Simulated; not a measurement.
## Run report: InP, geometry relaxation

InP (P6₃mc, 4 atoms in the cell), computed with DFT PBEsol, scalar-relativistic, plane waves, PAW, no spin polarisation.

The structure derives from a Materials Project entry. It belongs to a series of runs on one base structure; here: cell and atoms relaxed tightly for response.

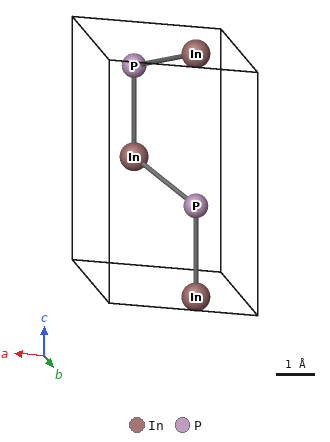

The starting structure (ball-and-stick view of the cell of the calculation, seen at an oblique angle).

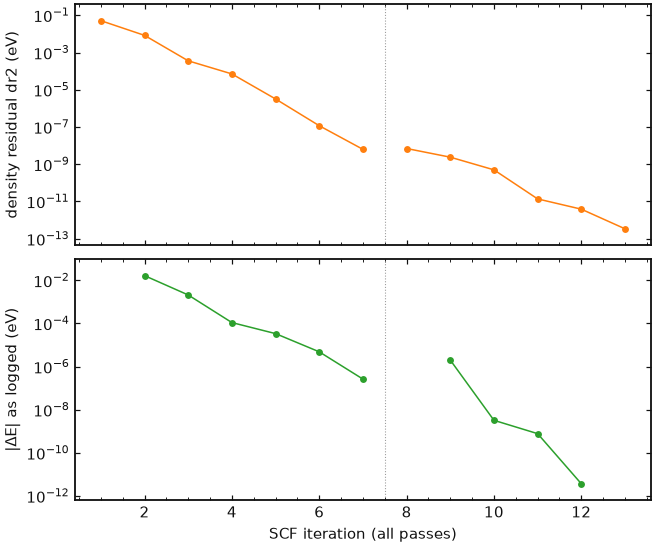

Convergence of the self-consistent field: density residual dr2 and size of the energy change against the SCF iteration. The dotted lines part the SCF passes of the relaxation: geometry steps, rejected trials and re-solves on a re-selected basis. The passes take 7 and 6 iterations.

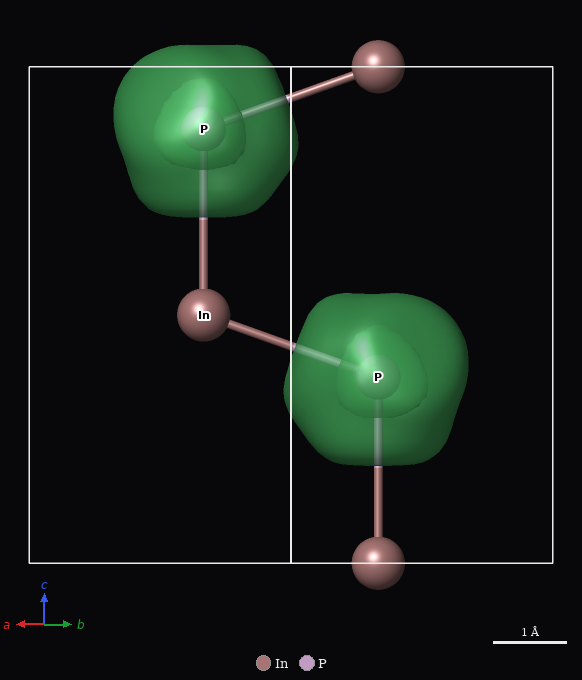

Isosurface of the ELF at 0.65 (green), seen along [110]. Only the valence region is drawn (cores and ρ < 0.01 e/Å³ removed). Sticks mark near contacts. The outline is the cell set on symmetry axes. Profiles from the grid: In–P (2.54 Å): the ELF is about 0.55 at the midpoint. Core electrons are frozen (PAW), so the fields are smoothed inside the atomic spheres.

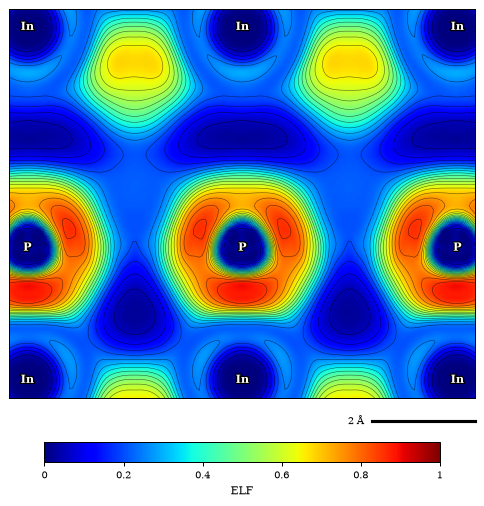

Electron localisation function on the (100) plane of the conventional cell. In–P (2.55 Å): the ELF is about 0.55 at the midpoint.

The input that produced these results follows, with the program's output.

The input
```yaml
crystal:
  lattice:
    - [4.1486854759, 0.0, 0.0]
    - [-2.0743427379, 3.5928670145, 0.0]
    - [0.0, 0.0, 6.8109863103]
  atoms:
    - { symbol: In, position: [0.6666666667, 0.3333333333, 0.5002244459] }
    - { symbol: In, position: [0.3333333333, 0.6666666667, 0.0002244459] }
    - { symbol: P, position: [0.6666666667, 0.3333333333, 0.8747765541] }
    - { symbol: P, position: [0.3333333333, 0.6666666667, 0.3747765541] }
basis:
  ecutwfc: 420
kpoints:
  mp_grid: { grid: [12, 12, 6] }
hamiltonian:
  xc: pbesol
scf:
  occupations: { method: fixed }
output:
  forces: true
  stress: true
  eigenvalues: true
  write_density: true
  write_potential: true
  elf: true
  volumetric_format: npy
relax:
  adjacent_minimum: "off"
  f_tol: 0.001
  max_steps: 60
  cell: { stress_tol: 0.01 }
```

Command:
```bash
dft run input.yaml --threads 1 --pin off --max-ram 3072MiB --backend cpu --events-out ev --progress --plain --runs-dir out
```

The program's output
```
Engine: dft, x86_64-unknown-linux-gnu
Pseudopotentials: kind: paw
Pseudopotential: In, paw, valence charge 13, recommended cutoff 420 eV (normal), In.paw
Pseudopotential: P, paw, valence charge 5, recommended cutoff 420 eV (normal), P.paw
Functional definition: PBEsol
  exchange = pbesol_x
  correlation = pbesol_c
Crystal: 4 atoms, lattice volume = 101.522 Å³
Basis set: ecut = 420 eV, 1973 PW (Γ), exchange–correlation on 60×60×96 points (8 copies of the dense FFT grid, shifted against one another)
Bands: 22, of which v1, the nominal top of the filled ones, is band 18 counted from 1 (17 counted from 0)
Symmetry: 12 space group operations
Space group: P63mc (ITA 186), of the structure as read, at distance tolerance 4.7e-5 Å
k-points: 76 of 864 (time reversal used)
Non-local potential: In, projectors of the file, l = 0: 2, l = 1: 2, l = 2: 2, l = 3: 2
Non-local potential: P, projectors of the file, l = 0: 2, l = 1: 2, l = 2: 2
PAW form: soft (Blöchl's): semilocal exchange-correlation on the pseudo side does not see the compensation charge
PAW frozen core: In, regenerated for the run's functional, and the local potential with it (the file was generated under x = pbe(κ = 0.804, μ = 0.2195149727645171), c = pbe(β = 0.06672455060314922))
PAW frozen core: P, regenerated for the run's functional, and the local potential with it (the file was generated under x = pbe(κ = 0.804, μ = 0.2195149727645171), c = pbe(β = 0.06672455060314922))
PAW one-centre angular grid: In, 590 points (default); XC on 64 Gauss nodes
PAW one-centre angular grid: P, 110 points (default); XC on 64 Gauss nodes
Initial density: superposition of atomic densities (neutral atoms: chi_scale 0, normalization atom), corrected by the library's trained network
Initial wavefunctions: pseudopotential atomic-orbital guess
Functional: x = pbesol(κ = 0.804, μ = 0.12345679012345678), c = pbesol(β = 0.046)
SCF iter   1: F=—  HF=-12531.734011 eV  |F-HF|=—  |Δ(HF+E_count)|=         —  Δρ=5.51e-3  dr2=5.13e-2  ethr=1.77e-3  ⟨swp⟩=5.4  Hψ=7490  notcnv=0  defer=146
preconditioner: auto → Resta (q_TF=auto, 2.295 Å⁻¹)  ε∞=3.8  [insulator: Δε(μ)=0.591 eV  Ē_g=13.167 eV  n_scr=22 (ndim 8)  ℏωp=22.1 eV  f_vac=0.032  ε∞_Penn≈3.8]
SCF iter   2: F=—  HF=-12531.717365 eV  |F-HF|=—  |Δ(HF+E_count)|=   1.66e-2  Δρ=2.27e-3  dr2=8.33e-3  ethr=1.42e-4  ⟨swp⟩=2.1  Hψ=2741  notcnv=0  defer=150
SCF iter   3: F=—  HF=-12531.715270 eV  |F-HF|=—  |Δ(HF+E_count)|=   2.10e-3  Δρ=5.21e-4  dr2=3.58e-4  ethr=2.31e-5  ⟨swp⟩=4.0  Hψ=3479  notcnv=0  defer=150
SCF iter   4: F=—  HF=-12531.715380 eV  |F-HF|=—  |Δ(HF+E_count)|=   1.10e-4  Δρ=1.94e-4  dr2=7.08e-5  ethr=9.95e-7  ⟨swp⟩=3.0  Hψ=3111  notcnv=0  defer=149
SCF iter   5: F=—  HF=-12531.715414 eV  |F-HF|=—  |Δ(HF+E_count)|=   3.38e-5  Δρ=4.60e-5  dr2=3.20e-6  ethr=1.97e-7  ⟨swp⟩=3.0  Hψ=3065  notcnv=0  defer=134
SCF iter   6: F=—  HF=-12531.715419 eV  |F-HF|=—  |Δ(HF+E_count)|=   4.83e-6  Δρ=9.09e-6  dr2=1.17e-7  ethr=8.89e-9  ⟨swp⟩=3.0  Hψ=3402  notcnv=0  defer=137
SCF iter   7: F=-12531.715419 eV  HF=-12531.715419 eV  |F-HF|=5.89e-9  |Δ(HF+E_count)|=   2.62e-7  Δρ=2.21e-6  dr2=6.30e-9  ethr=2.78e-10  ⟨swp⟩=14.8  Hψ=14311  notcnv=0
SCF 1 converged in 7 iterations: F = -12531.715419 eV  dr2 = 6.30e-9
  greatest PAW one-centre occupation: 0.981 electrons in one spin orbital (limit 2), on the In atom at site 1 (counted from 0), in its partial waves of l = 2
relax step   1: F+E_penalty+E_count = -12531.71541924 eV  Δ(F+E_penalty+E_count) = +0.000e0 eV  max|allowed force component| = 3.616e-4 eV/Å  Δτ_max = 0.0000 Å  P = -0.006 GPa  Ω = 101.522 Å³  (7 SCF iters, dr2 threshold 1.00e-7 eV, accepted)
Initial density: handed on by an earlier stage of this run
Initial wavefunctions: pseudopotential atomic-orbital guess (no wavefunctions were taken with the density)
iter 1 solved again at ethr=6.07e-7 eV; its pass at ethr=3.10e-3 eV (dr2=2.18e-4 eV) is discarded
SCF iter   1: F=—  HF=-12531.715421 eV  |F-HF|=—  |Δ(HF+E_count)|=         —  Δρ=2.42e-6  dr2=6.99e-9  ethr=6.07e-7  ⟨swp⟩=3.7  Hψ=12282  notcnv=0  defer=150
eigensolver tolerance schedule: the retry pair's looser diagonalisation over-reported the residual by 31269.76 of it (diagonalisation noise at an unbounded share of the residual, at the tolerance the schedule requests for it); recorded, not acted on — ethr = c·dr2/N_el stays at c = 1.0e-1
preconditioner: auto → Resta (q_TF=auto, 2.295 Å⁻¹)  ε∞=3.8  [insulator: Δε(μ)=0.635 eV  Ē_g=13.178 eV  n_scr=22 (ndim 8)  ℏωp=22.1 eV  f_vac=0.025  ε∞_Penn≈3.8]
SCF iter   2: F=—  HF=-12531.715419 eV  |F-HF|=—  |Δ(HF+E_count)|=   2.00e-6  Δρ=1.24e-6  dr2=2.39e-9  ethr=1.94e-11  ⟨swp⟩=3.8  Hψ=3923  notcnv=0  defer=149
SCF iter   3: F=—  HF=-12531.715419 eV  |F-HF|=—  |Δ(HF+E_count)|=   3.20e-9  Δρ=5.49e-7  dr2=4.99e-10  ethr=6.63e-12  ⟨swp⟩=2.0  Hψ=2131  notcnv=0  defer=149
SCF iter   4: F=—  HF=-12531.715419 eV  |F-HF|=—  |Δ(HF+E_count)|=  7.69e-10  Δρ=1.39e-7  dr2=1.37e-11  ethr=1.39e-12  ⟨swp⟩=2.0  Hψ=2266  notcnv=0  defer=149
SCF iter   5: F=—  HF=-12531.715419 eV  |F-HF|=—  |Δ(HF+E_count)|=  3.64e-12  Δρ=5.56e-8  dr2=3.85e-12  ethr=1.00e-12  ⟨swp⟩=1.1  Hψ=1678  notcnv=0  defer=149
SCF iter   6: F=-12531.715419 eV  HF=-12531.715419 eV  |F-HF|=1.82e-12  |Δ(HF+E_count)|=    0.00e0  Δρ=1.93e-8  dr2=3.40e-13  ethr=1.00e-12  ⟨swp⟩=12.2  Hψ=10970  notcnv=0
SCF 2 converged in 6 iterations: F = -12531.715419 eV  dr2 = 3.40e-13
  greatest PAW one-centre occupation: 0.981 electrons in one spin orbital (limit 2), on the In atom at site 0 (counted from 0), in its partial waves of l = 2
relax step   2: F+E_penalty+E_count = -12531.71541924 eV  Δ(F+E_penalty+E_count) = -1.755e-9 eV  max|allowed force component| = 3.622e-4 eV/Å  Δτ_max = 0.0000 Å  P = -0.006 GPa  Ω = 101.522 Å³  stress off target by 9.80e-3 GPa  SCF on the basis re-selected at this cell (its energy is not comparable with the rows above)  (6 SCF iters)
basis re-selected at this cell: Δ(F+E_penalty+E_count) = -1.755e-9 eV, ΔP = +0.000 GPa vs the last step (what re-selecting the basis moved, of the pressure what is left beyond the Pulay correction that the steps carried, after the strain that the cell walked since its last selection, with what the two solves' SCF thresholds leave and, on support functions, any second-order correction that the steps lacked; it is no measure of the basis error at this ecutwfc). This SCF's stress stands 9.80e-3 GPa from its target on what of the cell is left free (relax.cell.stress_tol is 1.00e-2 GPa) and its largest allowed force component is 3.62e-4 eV/Å (relax.f_tol is 1.00e-3 eV/Å): within both
SCF converged after 6 iterations
Free energy (F): -12531.715419 eV
Harris-Foulkes:  -12531.715419 eV  (|F-HF|=1.82e-12)
Internal energy: -12531.715419 eV  (E = F + TS)
E sigma→0 (E₀):  -12531.715419 eV
Fermi energy:    6.831324 eV
--- Per-component energies (eV) ---
  E_band       = -110.967895
  E_kinetic    = 626.806667
  E_local      = -2813.170735  (includes V_loc(G=0)·N_el)
  E_nonlocal   = 805.575464
  E_hartree    = 1106.833035
  E_xc         = -548.072436
  E_vxc        = -320.140594  (∫ρ·V_xc dr)
  E_paw        = -9278.157884  (= ΣΔE_a)
  E_vpaw       = -623.704813  (= ΣTr[D̂ρ^β])
  E_aug_tail   = 0.000058  (compensation charges beyond the density's cutoff)
  E_ewald      = -2432.093584
  E_core_change = 0.563997  (= ΣΔE_core)
  E_smearing   = -0.000000  (= −TS)
  E_closure    = 0.000000  (closes the sum)
  Σ components = -12531.715419   (vs F -12531.715419, Δ=0.00e0)
--- Forces (eV/Å), atoms counted from 1 ---
  atom   1  In     0.00000000     0.00000000    -0.00036224
  atom   2  In    -0.00000000    -0.00000000    -0.00036224
  atom   3  P      0.00000000     0.00000000     0.00036225
  atom   4  P     -0.00000000    -0.00000000     0.00036225
  max |Σ_I F_I| component: 2.16e-8 eV/Å
--- Stress (GPa, compression-positive) ---
       -0.004817       0.000000       0.000000
       -0.000000      -0.004817       0.000000
        0.000000       0.000000      -0.009803
  P = ⅓ Tr σ = -0.0065 GPa (-0.065 kbar)
--- Band table (eV; the first three rows and the last of 76) ---
  k-point 0: bands = ["-7.4751", "-7.3556", "-7.3491", "-7.3491", "-7.3269", "-7.3269", "-7.2212", "-7.2212", "-7.1874", "-7.1874", "-4.7099", "-2.9835", "1.0274", "5.7946", "5.7946", "6.7210", "6.8313", "6.8313", "7.4659", "7.9607", "10.7074", "10.7074"]
  k-point 1: bands = ["-7.4673", "-7.3639", "-7.3481", "-7.3481", "-7.3288", "-7.3288", "-7.2186", "-7.2186", "-7.1893", "-7.1893", "-4.6309", "-3.1720", "1.3558", "5.7918", "5.8524", "5.8524", "6.7460", "6.7460", "8.0331", "8.2220", "10.7784", "10.7784"]
  k-point 2: bands = ["-7.4459", "-7.3863", "-7.3448", "-7.3448", "-7.3336", "-7.3336", "-7.2116", "-7.2116", "-7.1948", "-7.1948", "-4.3999", "-3.5920", "2.1885", "4.5344", "6.0170", "6.0170", "6.5282", "6.5282", "8.2426", "8.7071", "10.9848", "10.9848"]
  k-point 75: bands = ["-7.4971", "-7.4971", "-7.2949", "-7.2949", "-7.2887", "-7.2887", "-7.2100", "-7.2100", "-7.2060", "-7.2060", "-2.4520", "-2.4520", "1.1029", "1.1029", "3.5431", "3.5431", "5.3606", "5.3606", "9.2785", "9.2785", "11.3794", "11.3794"]
--- Relaxed structure (1 steps of the walk, 1 accepted, 1 SCFs on fresh bases) ---
  F+E_penalty+E_count = -12531.71541924 eV   max|allowed force component| = 3.622e-4 eV/Å   (the final SCF, on the basis selected at the relaxed cell)
  cell:  # Å, volume = 101.5223 Å³
    - [4.148685475934102, -2.886748508742702e-11, 0.0]
    - [-2.074342737942051, 3.5928670144849004, 0.0]
    - [0.0, 0.0, 6.8109863103]
  atoms:
    - { symbol: In, position: [0.6666666666666666, 0.3333333333333333, 0.5002244458999999] }
    - { symbol: In, position: [0.3333333333333333, 0.6666666666666666, 0.0002244459] }
    - { symbol: P, position: [0.6666666666666666, 0.3333333333333333, 0.8747765540999999] }
    - { symbol: P, position: [0.3333333333333333, 0.6666666666666666, 0.37477655409999994] }
```

Trajectory as extended XYZ (Å, eV, eV/Å), 2 frames, from step=1 to step=2
```
4
Lattice="4.1487 0.0000 0.0000 -2.0743 3.5929 0.0000 0.0000 0.0000 6.8110" Properties=species:S:1:pos:R:3:forces:R:3 step=1 energy=-12531.71542 pressure_GPa=-0.01
In    2.0743    1.1976    3.4070    0.0000   0.0000  -0.0004
In    0.0000    2.3952    0.0015    0.0000   0.0000  -0.0004
P     2.0743    1.1976    5.9581    0.0000   0.0000   0.0004
P     0.0000    2.3952    2.5526    0.0000   0.0000   0.0004
4
Lattice="4.1487 0.0000 0.0000 -2.0743 3.5929 0.0000 0.0000 0.0000 6.8110" Properties=species:S:1:pos:R:3:forces:R:3 step=2 energy=-12531.71542 pressure_GPa=-0.01
In    2.0743    1.1976    3.4070    0.0000   0.0000  -0.0004
In    0.0000    2.3952    0.0015    0.0000   0.0000  -0.0004
P     2.0743    1.1976    5.9581    0.0000   0.0000   0.0004
P     0.0000    2.3952    2.5526    0.0000   0.0000   0.0004
```

Summary

| quantity | value |
| --- | --- |
| outcome | converged |
| space group (tolerance 0.01 Å) | P6₃mc (186) |
| electrons treated | 36 |
| free energy | −12531.7154 eV |
| Fermi energy | 6.831 eV |
| gap on the k-point mesh | 0.63 eV |
| pressure | −0.01 GPa |
| final volume | 101.52 Å³ |
| largest force (length of the vector) at the end | under 0.001 eV/Å |
| final cell | a = 4.149 Å, b = 4.149 Å, c = 6.811 Å, α = 90.00°, β = 90.00°, γ = 120.00° |
| hardware | 1 thread of AMD EPYC (Zen 5), 64 GiB of memory available, shared host |
| wall time | 14 s |
| peak memory | 0.49 GiB |
